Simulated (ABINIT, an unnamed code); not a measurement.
# SnS2 (Berndtite-2T): G0W0 with ABINIT, start to end

How does a plane-wave GW calculation on SnS2 (Berndtite-2T) run from the first input to the gap?

Calculated with ABINIT 10.8.3; PBE and many-body steps on it, plane waves.

The database entry behind the starting cell differs from later determinations by our own check (c about 0.5 % short), so it need not match the best structure at ambient conditions.

### Step 1. Set-up

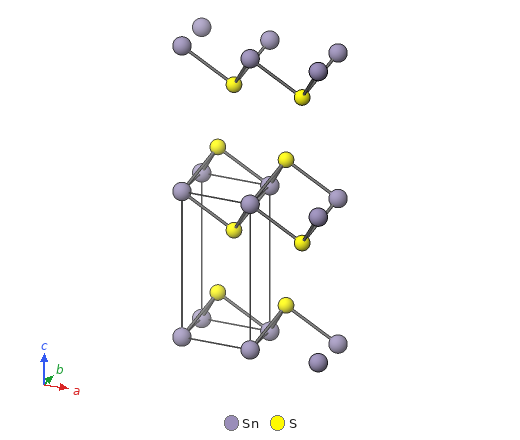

The cell as given, slightly off an axis (tin purple, sulfur yellow). 2×1×2 cells are drawn. Bonds to atoms that aren't drawn are left out. Some periodic images of atoms are drawn too.

The cell and positions come from the Crystallography Open Database and are kept as given unless a step says otherwise.

### Step 2. Ground state

This step: ABINIT 10.8.3; DFT, PBE, plane waves, norm-conserving pseudopotentials.

The ground-state density comes first.

The input, run.abi:

```
acell 3*1.0 Angstrom
rprim 
  3.639000000016 -0.000000000004 0.000000000000
  -1.819500000005 3.151466444388 0.000000000000
  0.000000000000 0.000000000000 5.868000000000
ntypat 2
znucl 50 16
natom 3
typat 1 2 2
xred 
  0.000000000000 0.000000000000 0.000000000000
  0.333333333333 0.666666666667 0.250000000000
  0.666666666667 0.333333333333 0.750000000000
pp_dirpath "pseudos"
pseudos "Sn.upf, S.upf"
ecut 38
ngkpt 6 6 4
nshiftk 1
shiftk 0 0 0
kptopt 1
chksymbreak 0
nband 22
occopt 1
tolvrs 1e-10
nstep 60
prtwf 0
optforces 0
optstress 0
indata_prefix "in"
outdata_prefix "out"
tmpdata_prefix "tmp"
```

Launch:

```bash
$ OMP_NUM_THREADS=1 mpirun -n 8 abinit run.abi > log
```

Numbers of over 12 decimals in the logs are rounded to 6 here.

The log of the run:

```text
.Version 10.8.3 of ABINIT. v10.8.2 released Aug 2026.

 Symmetries : space group P-3 m 1 (#164); Bravais hP (primitive hexag.)
================================================================================
 Values of the parameters that define the memory need of the present run
     intxc =       0    ionmov =       0      iscf =       7    lmnmax =       6
     lnmax =       6     mgfft =      64  mpssoang =       3    mqgrid =    3078
     natom =       3  nloc_mem =       1    nspden =       1   nspinor =       1
    nsppol =       1      nsym =      12    n1xccc =    2501    ntypat =       2
    occopt =       1   xclevel =       2
-    mband =          22        mffmem =           1         mkmem =           3
       mpw =        5137          nfft =      102400          nkpt =          24
================================================================================
  Rough estimation (10% accuracy) of disk space for files :
================================================================================

--------------------------------------------------------------------------------
------------- Echo of variables that govern the present computation ------------
--------------------------------------------------------------------------------
 -outvars: echo values of preprocessed input variables --------
            acell      1.8897261259E+00  1.8897261259E+00  1.8897261259E+00 Bohr

      chksymbreak           0
             ecut      3.80000000E+01 Hartree
-          fftalg         312

              ixc     -101130
              kpt      0.00000000E+00  0.00000000E+00  0.00000000E+00
                       1.66666667E-01  0.00000000E+00  0.00000000E+00
                       3.33333333E-01  0.00000000E+00  0.00000000E+00
                       5.00000000E-01  0.00000000E+00  0.00000000E+00
                       1.66666667E-01  1.66666667E-01  0.00000000E+00
                       3.33333333E-01  1.66666667E-01  0.00000000E+00
                       3.33333333E-01  3.33333333E-01  0.00000000E+00
                       0.00000000E+00  0.00000000E+00  2.50000000E-01
                       1.66666667E-01  0.00000000E+00  2.50000000E-01
   [... 13 further rows ...]
                       3.33333333E-01  1.66666667E-01  5.00000000E-01
                       3.33333333E-01  3.33333333E-01  5.00000000E-01
         kptrlatt        6    0    0      0    6    0      0    0    4
          kptrlen      4.12602802E+01
P           mkmem           3
            natom           3
            nband          22
            ngfft          40      40      64
             nkpt          24
            nstep          60
             nsym          12
           ntypat           2
              occ      2.000000  2.000000  2.000000  2.000000  2.000000  2.000000
                       2.000000  2.000000  2.000000  2.000000  2.000000  2.000000
                       2.000000  2.000000  2.000000  2.000000  2.000000  0.000000
                       0.000000  0.000000  0.000000  0.000000
        optforces           0
        optstress           0
            prtwf           0
            rprim      3.6390000000E+00 -4.0000000000E-12  0.0000000000E+00
[...]
spgroup         164

           tolvrs      1.00000000E-10

             xred      0.0000000000E+00  0.0000000000E+00  0.0000000000E+00
[...]
znucl       50.00000   16.00000

================================================================================

 chkinp: Checking input parameters for consistency.

================================================================================
== DATASET  1 ==================================================================
-   mpi_nproc: 8, omp_nthreads: 1 (-1 if OMP is not activated)

--- !DatasetInfo
iteration_state: {dtset: 1, }
dimensions: {natom: 3, nkpt: 24, mband: 22, nsppol: 1, nspinor: 1, nspden: 1, mpw: 5137, }
cutoff_energies: {ecut:  38.0, pawecutdg:  -1.0, }
electrons: {nelect:   3.40000000E+01, charge:   0.00000000E+00, occopt:   1.00000000E+00, tsmear:   1.00000000E-02, }

 Real(R)+Recip(G) space primitive vectors, cartesian coordinates (Bohr,Bohr^-1):
 R(1)=  6.8767134  0.0000000  0.0000000  G(1)=  0.1454183  0.0839573  0.0000000
 R(2)= -3.4383567  5.9554085  0.0000000  G(2)=  0.0000000  0.1679146  0.0000000
 R(3)=  0.0000000  0.0000000 11.0889129  G(3)=  0.0000000  0.0000000  0.0901802
 Unit cell volume ucvol=  4.5413131E+02 bohr^3
 Angles (23,13,12)=  9.00000000E+01  9.00000000E+01  1.20000000E+02 degrees

 getcut: wavevector=  0.0000  0.0000  0.0000  ngfft=  40  40  64
         ecut(hartree)=     38.000   => boxcut(ratio)=   2.07986

--- Pseudopotential description ------------------------------------------------
- Sn Generated using ONCVPSP code by D. R. Hamann
- 50.00000  22.00000  171031                  znucl, zion, pspdat
12 -101130 2 -1 1628                          pspcod,pspxc,lmax,lloc,mmax
     nproj     2     2     2
  pspatm : epsatm=   27.31087254
         --- l  ekb(1:nproj) -->
[...]
pspatm: atomic psp has been read  and splines computed

- S Generated using ONCVPSP code by D. R. Hamann
- 16.00000   6.00000  220131                  znucl, zion, pspdat
12 -101130 2 -1 1148                          pspcod,pspxc,lmax,lloc,mmax
     nproj     2     2     2
  pspatm : epsatm=    9.04179067
         --- l  ekb(1:nproj) -->
[...]
pspatm: atomic psp has been read  and splines computed

   1.54341143E+03                                ecore*ucvol(ha*bohr**3)
--------------------------------------------------------------------------------

_setup2: Arith. and geom. avg. npw (full set) are    5081.979    5081.955

================================================================================

--- !BeginCycle
iteration_state: {dtset: 1, }
solver: {iscf: 7, nstep: 60, nline: 4, wfoptalg: 0, }
tolerances: {tolvrs: 1.00E-10, }

     iter   Etot(hartree)      deltaE(h)  residm     vres2
 ETOT  1  -243.09559311111    -2.431E+02 3.135E-01 3.177E+02
 ETOT  2  -243.60106327769    -5.055E-01 2.625E-02 7.136E+01
 ETOT  3  -243.60848805331    -7.425E-03 1.358E-03 1.043E+00
 ETOT  4  -243.60855141526    -6.336E-05 9.479E-04 7.128E-02
 ETOT  5  -243.60855426352    -2.848E-06 2.441E-03 2.018E-02
 ETOT  6  -243.60855780929    -3.546E-06 7.757E-04 3.293E-03
 ETOT  7  -243.60855805948    -2.502E-07 1.059E-03 6.558E-05
 ETOT  8  -243.60855806143    -1.949E-09 2.027E-04 2.770E-05
 ETOT  9  -243.60855806284    -1.411E-09 2.233E-04 8.675E-08
 ETOT 10  -243.60855806286    -1.796E-11 5.654E-05 2.955E-09
 ETOT 11  -243.60855806287    -9.635E-12 4.035E-05 5.027E-11

 At SCF step   11       vres2   =  5.03E-11 < tolvrs=  1.00E-10 =>converged.

--- !ResultsGS
iteration_state: {dtset: 1, }
comment   : Summary of ground state results
lattice_vectors:
- [  6.8767134,  -0.0000000,   0.0000000, ]
- [ -3.4383567,   5.9554085,   0.0000000, ]
- [  0.0000000,   0.0000000,  11.0889129, ]
lattice_lengths: [   6.87671,    6.87671,   11.08891, ]
lattice_angles: [ 90.000,  90.000, 120.000, ] # degrees, (23, 13, 12)
lattice_volume:   4.5413131E+02
convergence: {deltae: -9.635E-12, res2:  5.027E-11, residm:  4.035E-05, diffor:  0.000E+00, }
etotal    :  -2.43608558E+02
entropy   :   0.00000000E+00
fermie    :   1.78658555E-01
cartesian_stress_tensor: null
pressure_GPa: null
xred      :
- [  0.0000E+00,   0.0000E+00,   0.0000E+00, Sn]
- [  3.3333E-01,   6.6667E-01,   2.5000E-01,  S]
- [  6.6667E-01,   3.3333E-01,   7.5000E-01,  S]
cartesian_forces: null
force_length_stats: {min: null, max: null, mean: null, }

 Integrated electronic density in atomic spheres:
 ------------------------------------------------
 Atom  Sphere_radius  Integrated_density
[...]
2        2.00000          3.88071447
    3        2.00000          3.88071447
================================================================================

 ----iterations are completed or convergence reached----

 Mean square residual over all n,k,spin=   19.239E-08; max=  40.351E-06
 reduced coordinates (array xred) for    3 atoms
       0.000000000000      0.000000000000      0.000000000000
       0.333333333333      0.666666666667      0.250000000000
       0.666666666667      0.333333333333      0.750000000000
 rms dE/dt=  0.0000E+00; max dE/dt=  0.0000E+00; dE/dt below (all hartree)
    1       0.000000000000      0.000000000000      0.000000000000
    2       0.000000000000      0.000000000000      0.000000000000
    3       0.000000000000      0.000000000000      0.000000000000

 cartesian coordinates (angstrom) at end:
    1      0.000000     0.000000     0.000000
    2      2e-12     2.100978     1.467000
    3      1.819500     1.050489     4.401000
 length scales=  1.889726125908  1.889726125908  1.889726125908 bohr
              =  1.000000000000  1.000000000000  1.000000000000 angstroms
 prteigrs : about to open file out_EIG
 Fermi (or HOMO) energy (hartree) =   0.17866   Average Vxc (hartree)=  -0.36254
 Eigenvalues (hartree) for nkpt=  24  k points:
 kpt#   1, nband= 22, wtk=  0.00694, kpt=  0.0000  0.0000  0.0000 (reduced coord)
  -4.56227   -2.93695   -2.93695   -2.93674   -0.59303   -0.59303   -0.59136   -0.59033
  -0.59033   -0.33160   -0.25474   -0.02983    0.15448    0.15448    0.16447    0.16447
   0.17866    0.25094    0.31295    0.37835    0.37835    0.50567
 prteigrs : prtvol=0 or 1, do not print more k-points.

--- !EnergyTerms
iteration_state     : {dtset: 1, }
comment             : Components of total free energy in Hartree
kinetic             :  8.49631879965579E+01
hartree             :  1.00382262261012E+02
xc                  : -3.33464999965451E+01
Ewald energy        : -1.11605022302957E+02
psp_core            :  3.39860163981790E+00
local_psp           : -2.84323258713377E+02
non_local_psp       : -3.07782894738022E+00
total_energy        : -2.43608558062872E+02
total_energy_eV     : -6.62892656627529E+03
band_energy         : -3.27414052658095E+01

== END DATASET(S) ==============================================================
================================================================================

 -outvars: echo values of variables after computation  --------
           etotal     -2.4360855806E+02
            nband          22
             nkpt          24
          spgroup         164
 [... the other variables as echoed above ...]

 Calculation completed.
```

Elapsed: 28 s, on 8 MPI ranks of Arm Neoverse N1, shared host; peak memory 0.66 GiB.

Numbers from this step:

```yaml
total_energy: -6628.9266 eV
gap: 1.461 eV
k_of_the_valence_top: 0, 0, 0
k_of_the_conduction_bottom: 0.5, 0, 0.25
least_direct_gap: 1.946 eV
```

The gap is indirect, with the least direct gap 0.49 eV higher.

(Continued in part 2 of 3.)

[Paths, hosts, dates, memory and timing lines, banners, echoed tables and standing remarks are left out of the program output.]

[Logs are printed without paths, hosts, clocks, repeated set-up lines and the standing remarks that a program may print on its own settings, such as how far it seeks lower states.]

[Runs of the session that timed out or met a known fault of the program may be left out.]

[Hosts, paths, dates, database ids (printed as entryN), source tags and the programs' standing remarks are cut or masked in the printed files.]

[G0W0 gaps are taken among the corrected bands and points alone; a level outside them can change the order at an edge.]

[Where the unnamed code stands beside ABINIT at settings called matched, ABINIT's density can come from a denser mesh and the files from another edition; pairs whose starting gaps differed by over 0.03 eV were left out, so agreement reads better than it is.]
